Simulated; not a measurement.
# CH₂ClNOSi: a spread of methods and bases

Aim: run CH₂ClNOSi under a spread of inputs, and see what each costs and gives.

Computed with an electronic-structure code, Gaussian basis. Level: the settings change from run to run.

### Step 1. The relaxed structure

An earlier PBE0-D4 in a triple-zeta def2 set relaxation fixed the geometry.

SMILES `O[SiH]1N=C1Cl`, 7 atoms, charge 0, spin multiplicity 1.

Atoms are counted from 1 here; the program's logs count them from 0.

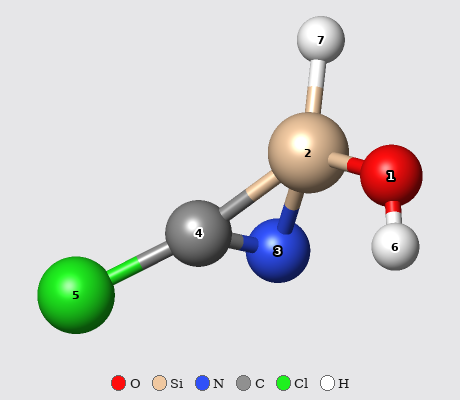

The structure; oxygen red, silicon light orange, nitrogen blue, carbon grey, chlorine green, hydrogen white; atoms are numbered from 1 in the order of the file.

As a file:

```
O    -0.5549   -0.8307    1.5302
Si    0.3976   -0.4937    0.2605
N    -0.2577   -0.2869   -1.3713
C     0.1582    0.8219   -0.8906
Cl    0.0931    2.3795   -1.6113
H    -1.4438   -0.4694    1.5504
H     1.6687   -1.1888    0.4861
```

### Step 2. PBEsol/cc-pVTZ-DK

Options: unrestricted orbitals, atoms shaken by 0.08 Å, a point charge of 2.00 e beside it, D3(BJ) dispersion, relativity set to none.

in.yaml reads:

```yaml
crystal:
  periodic: [false, false, false]
  atoms:
    - {symbol: O, position_ang: [-0.466479, -0.893800, 1.470741]}
    - {symbol: Si, position_ang: [0.357465, -0.483786, 0.391182]}
    - {symbol: N, position_ang: [-0.290792, -0.277592, -1.385724]}
    - {symbol: C, position_ang: [0.108341, 0.895792, -0.884654]}
    - {symbol: Cl, position_ang: [0.043181, 2.438338, -1.636884]}
    - {symbol: H, position_ang: [-1.439118, -0.470339, 1.486384]}
    - {symbol: H, position_ang: [1.555465, -1.286288, 0.511167]}
basis:
  gaussian: {orbitals: cc-pVTZ-DK, point_charges: [{charge: 2.00, position_ang: [4.799, -0.906, -0.479]}]}
magnetization: {spin_polarized: true, initial_magnetization: 0}
hamiltonian: {xc: {name: PBEsol}, dispersion: d3bj, pseudopotentials: {relativity: none}}
output: {forces: true}
```

On the command line:

```bash
$ dft run in.yaml --threads 2 --pin off --events-out ev --progress --plain --max-ram 4352MiB
```

What it wrote (excerpt; [...] marks lines left out):

```text
Functional definition: PBEsol
  name "PBEsol"
  cite "Perdew et al., Phys. Rev. Lett. 100, 136406 (2008) doi:10.1103/PhysRevLett.100.136406"
  cite "Perdew, Burke & Ernzerhof, Phys. Rev. Lett. 77, 3865 (1996) doi:10.1103/PhysRevLett.77.3865"
  parent pbesol
[...]
1177 factors; their error is unknown
[...]
mean field -24929.70406627 eV, -916.1497264749 hartree, gradient 2.0e-5 eV, S^2 0.000000; 0 other end points of the search recorded, 0 dependent functions left out
[...]
reference -24929.70410272 eV, -916.1497278145 hartree; 27, 27 occupied and 159, 159 virtual orbitals, 1177 factors
WARN: the results are in doubt because the basis set is contracted for relativity, which is off
Total energy: -24929.77280136 eV, -916.1522524432 hartree
Atom 0 at    -0.466479    -0.893800     1.470741 Å, force   -10.471005    -1.954115     9.586930 eV/Å
Atom 1 at     0.357465    -0.483786     0.391182 Å, force     5.617485     5.305617   -12.395615 eV/Å
Atom 2 at    -0.290792    -0.277592    -1.385724 Å, force     1.328102     1.750971     2.195743 eV/Å
Atom 3 at     0.108341     0.895792    -0.884654 Å, force    -0.139964    -3.018101    -0.019150 eV/Å
Atom 4 at     0.043181     2.438338    -1.636884 Å, force     0.032929    -0.176425     0.248141 eV/Å
Atom 5 at    -1.439118    -0.470339     1.486384 Å, force     2.546778    -1.497762     0.461110 eV/Å
Atom 6 at     1.555465    -1.286288     0.511167 Å, force     1.486538    -0.409877    -0.102071 eV/Å
Dipole moment:    -0.764004     0.246429     0.545659 e Å
In doubt: the basis set is contracted for relativity, which is off
```

Wall time 3.6 s (2 threads of Intel Xeon at 2.60GHz, shared host).

Largest force 14.607 eV/Å, dipole 4.66 D, ⟨S²⟩ 0.000. The log holds a warning on this run.

### Step 3. r2SCAN50/6-31G

Set apart from the defaults: charge +1, multiplicity 2, atoms shaken by 0.15 Å, D3(BJ) with three-body dispersion, the search for lower states set to light.

in.yaml reads:

```yaml
crystal:
  periodic: [false, false, false]
  atoms:
    - {symbol: O, position_ang: [-0.496124, -1.015378, 1.576433]}
    - {symbol: Si, position_ang: [0.297706, -0.464504, 0.258530]}
    - {symbol: N, position_ang: [-0.150688, -0.490243, -1.240028]}
    - {symbol: C, position_ang: [0.131557, 0.951636, -0.787449]}
    - {symbol: Cl, position_ang: [0.110647, 2.314601, -1.757656]}
    - {symbol: H, position_ang: [-1.320072, -0.445431, 1.604741]}
    - {symbol: H, position_ang: [1.531116, -1.067860, 0.422989]}
basis:
  gaussian: {orbitals: 6-31G}
total_charge: 1
magnetization: {spin_polarized: true, initial_magnetization: 1}
hamiltonian: {xc: {name: r2SCAN50}, dispersion: d3bjatm}
scf: {lower_state_search: light}
output: {forces: true}
```

Launched as before.

What it wrote (excerpt; [...] marks lines left out):

```text
Functional definition: r2SCAN50
  name "r2SCAN50"
  cite "Bursch, Neugebauer, Ehlert & Grimme, J. Chem. Phys. 156, 134105 (2022) doi:10.1063/5.0086040"
  cite "Furness, Kaplan, Ning, Perdew & Sun, J. Phys. Chem. Lett. 11, 8208 (2020) doi:10.1021/acs.jpclett.0c02405"
  cite "Furness, Kaplan, Ning, Perdew & Sun, J. Phys. Chem. Lett. 11, 9248 (2020) doi:10.1021/acs.jpclett.0c03077"
  parent r2scan
[...]
678 factors; integrals over basis functions are off by at most 2.2e-4 eV
[...]
mean field -24981.90901887 eV, -918.0682230975 hartree, gradient 3.1e-6 eV, S^2 0.906562; 4 other end points of the search recorded, 0 dependent functions left out
[...]
reference -24981.90902505 eV, -918.0682233244 hartree; 27, 26 occupied and 30, 31 virtual orbitals, 678 factors
Total energy: -24981.97012270 eV, -918.0704686215 hartree
Atom 0 at    -0.496124    -1.015378     1.576433 Å, force    -2.900518     2.542707    -0.010110 eV/Å
Atom 1 at     0.297706    -0.464504     0.258530 Å, force     4.869913    -4.521105    10.729905 eV/Å
Atom 2 at    -0.150688    -0.490243    -1.240028 Å, force    -2.190487     7.187893    -7.176034 eV/Å
Atom 3 at     0.131557     0.951636    -0.787449 Å, force    -2.228821    -2.936210    -6.429234 eV/Å
Atom 4 at     0.110647     2.314601    -1.757656 Å, force     0.151103    -0.128102     0.934399 eV/Å
Atom 5 at    -1.320072    -0.445431     1.604741 Å, force     0.153449    -1.754317     1.571134 eV/Å
Atom 6 at     1.531116    -1.067860     0.422989 Å, force     2.145361    -0.390867     0.379941 eV/Å
Dipole moment:    -0.111662     0.374097    -0.136156 e Å
```

Wall time 8.5 s (2 threads of Intel Xeon at 2.60GHz, shared host).

Largest force 12.621 eV/Å, ⟨S²⟩ 0.907. The spin excess of 0.16 shows a contaminated determinant.

### Step 4. wB97/def2-SVPD

Set apart from the defaults: a point charge of -1.00 e beside it, high accuracy, the search for lower states set to light.

in.yaml reads:

```yaml
crystal:
  periodic: [false, false, false]
  atoms:
    - {symbol: O, position_ang: [-0.554891, -0.830670, 1.530237]}
    - {symbol: Si, position_ang: [0.397610, -0.493683, 0.260464]}
    - {symbol: N, position_ang: [-0.257715, -0.286877, -1.371264]}
    - {symbol: C, position_ang: [0.158152, 0.821876, -0.890582]}
    - {symbol: Cl, position_ang: [0.093053, 2.379513, -1.611326]}
    - {symbol: H, position_ang: [-1.443767, -0.469446, 1.550445]}
    - {symbol: H, position_ang: [1.668658, -1.188812, 0.486127]}
basis:
  gaussian: {orbitals: def2-SVPD, point_charges: [{charge: -1.00, position_ang: [6.499, 0.480, -0.460]}]}
hamiltonian: {xc: {name: wB97}}
accuracy: high
scf: {lower_state_search: light}
output: {forces: true}
```

Launched as before.

What it wrote (excerpt; [...] marks lines left out):

```text
Functional definition: wB97
  name "wB97"
  cite "Chai & Head-Gordon, J. Chem. Phys. 128, 084106 (2008) doi:10.1063/1.2834918"
  cite "Becke, J. Chem. Phys. 107, 8554 (1997) doi:10.1063/1.475007"
[...]
  # The coefficients of nought are those of the uniform gas.
[...]
      + integral(e_c_pw_opposite_spin*poly(b97_u_opposite, 1, cos1, cos2, cos3, cos4))
2535 factors; integrals over basis functions are off by at most 3.5e-9 eV
760 factors; integrals over basis functions are off by at most 2.0e-9 eV
[...]
mean field -24996.15816050 eV, -918.5918693940 hartree, gradient 5.8e-8 eV, S^2 0.000000; 0 other end points of the search recorded, 0 dependent functions left out
[...]
reference -24996.15815932 eV, -918.5918693504 hartree; 27, 27 occupied and 103, 103 virtual orbitals, 2535 factors
Total energy: -24996.15815932 eV, -918.5918693504 hartree
Atom 0 at    -0.554891    -0.830670     1.530237 Å, force    -0.828696    -0.169830     0.835001 eV/Å
Atom 1 at     0.397610    -0.493683     0.260464 Å, force     1.252475     0.054388    -0.622862 eV/Å
Atom 2 at    -0.257715    -0.286877    -1.371264 Å, force    -0.298459    -0.160039    -0.403456 eV/Å
Atom 3 at     0.158152     0.821876    -0.890582 Å, force     0.008571     0.209440     0.157824 eV/Å
Atom 4 at     0.093053     2.379513    -1.611326 Å, force    -0.034180     0.090111    -0.075973 eV/Å
Atom 5 at    -1.443767    -0.469446     1.550445 Å, force    -0.086647     0.003610     0.091057 eV/Å
Atom 6 at     1.668658    -1.188812     0.486127 Å, force     0.026638    -0.011969    -0.002620 eV/Å
Dipole moment:     0.154327    -0.064495     0.472478 e Å
```

It took 20 s on 2 threads of Intel Xeon at 2.60GHz, shared host; peak memory 0.74 GiB.

Largest force 1.400 eV/Å, dipole 2.41 D.

### Step 5. PBE/aug-pcseg-2

Options: the search for lower states set to full.

Edit in.yaml of step 4 so:

```diff
@@ -11,6 +11,5 @@
 basis:
-  gaussian: {orbitals: def2-SVPD, point_charges: [{charge: -1.00, position_ang: [6.499, 0.480, -0.460]}]}
-hamiltonian: {xc: {name: wB97}}
-accuracy: high
-scf: {lower_state_search: light}
+  gaussian: {orbitals: aug-pcseg-2}
+hamiltonian: {xc: {name: PBE}}
+scf: {lower_state_search: full}
 output: {forces: true}
```

Same command.

What it wrote (excerpt; [...] marks lines left out):

```text
Functional definition: PBE
  name "PBE"
  cite "Perdew, Burke & Ernzerhof, Phys. Rev. Lett. 77, 3865 (1996) doi:10.1103/PhysRevLett.77.3865"
  parent pbe
[...]
1354 factors; their error is unknown
[...]
mean field -24995.71037058 eV, -918.5754134177 hartree, gradient 3.9e-5 eV, S^2 0.000000; 0 other end points of the search recorded, 0 dependent functions left out
[...]
reference -24995.71043621 eV, -918.5754158297 hartree; 27, 27 occupied and 257, 257 virtual orbitals, 1354 factors
Total energy: -24995.71043621 eV, -918.5754158297 hartree
Atom 0 at    -0.554891    -0.830670     1.530237 Å, force     0.039871    -0.315177     0.456873 eV/Å
Atom 1 at     0.397610    -0.493683     0.260464 Å, force     0.431336    -0.064495     0.156129 eV/Å
Atom 2 at    -0.257715    -0.286877    -1.371264 Å, force    -0.399441    -0.643992    -0.657129 eV/Å
Atom 3 at     0.158152     0.821876    -0.890582 Å, force     0.206531     0.504498     0.177408 eV/Å
Atom 4 at     0.093053     2.379513    -1.611326 Å, force    -0.012373     0.461267    -0.186016 eV/Å
Atom 5 at    -1.443767    -0.469446     1.550445 Å, force    -0.412010     0.162560     0.028061 eV/Å
Atom 6 at     1.668658    -1.188812     0.486127 Å, force     0.146086    -0.104662     0.024674 eV/Å
Dipole moment:    -0.040805    -0.033360     0.425106 e Å
```

It took 6 s on 2 threads of Intel Xeon at 2.60GHz, shared host; peak memory 0.55 GiB.

Largest force 1.003 eV/Å, dipole 2.06 D.

### Step 6. r2SCAN/aug-cc-pVTZ

This run has D3(BJ) with three-body dispersion.

Edit in.yaml of step 5 so:

```diff
@@ -11,5 +11,3 @@
 basis:
-  gaussian: {orbitals: aug-pcseg-2}
-hamiltonian: {xc: {name: PBE}}
-scf: {lower_state_search: full}
-output: {forces: true}
+  gaussian: {orbitals: aug-cc-pVTZ}
+hamiltonian: {xc: {name: r2SCAN}, dispersion: d3bjatm}
```

Same command.

What it wrote:

```text
Functional definition: r2SCAN
  name "r2SCAN"
  cite "Furness, Kaplan, Ning, Perdew & Sun, J. Phys. Chem. Lett. 11, 8208 (2020) doi:10.1021/acs.jpclett.0c02405"
  cite "Furness, Kaplan, Ning, Perdew & Sun, J. Phys. Chem. Lett. 11, 9248 (2020) doi:10.1021/acs.jpclett.0c03077"
  parent r2scan
  parameter k0 = 0.174
  parameter k1 = 0.065
  parameter a1 = 4.9479
  exchange = r2scan_x(k0 = k0, k1 = k1, a1 = a1)
  correlation = r2scan_c
1427 factors; their error is unknown
mean field evaluation 1: about -24989.2916 eV, gradient 9.1e1 eV
mean field evaluation 2: about -24883.8580 eV, gradient 2.0e2 eV
mean field evaluation 4: about -25002.1316 eV, gradient 4.2e1 eV
mean field evaluation 8: about -25005.5976 eV, gradient 2.4e-1 eV
mean field evaluation 16: about -25005.5591 eV, gradient 6.2e-4 eV
mean field -25005.55913800 eV, -918.9373489449 hartree, gradient 2.3e-5 eV, S^2 0.000000; 0 other end points of the search recorded, 0 dependent functions left out
reference -25005.55915883 eV, -918.9373497103 hartree; 27, 27 occupied and 257, 257 virtual orbitals, 1427 factors
Total energy: -25005.60478250 eV, -918.9390263491 hartree
```

Wall time 8 s (2 threads of Intel Xeon at 2.60GHz, shared host); peak memory 0.47 GiB.

[end of part 1 of 2]
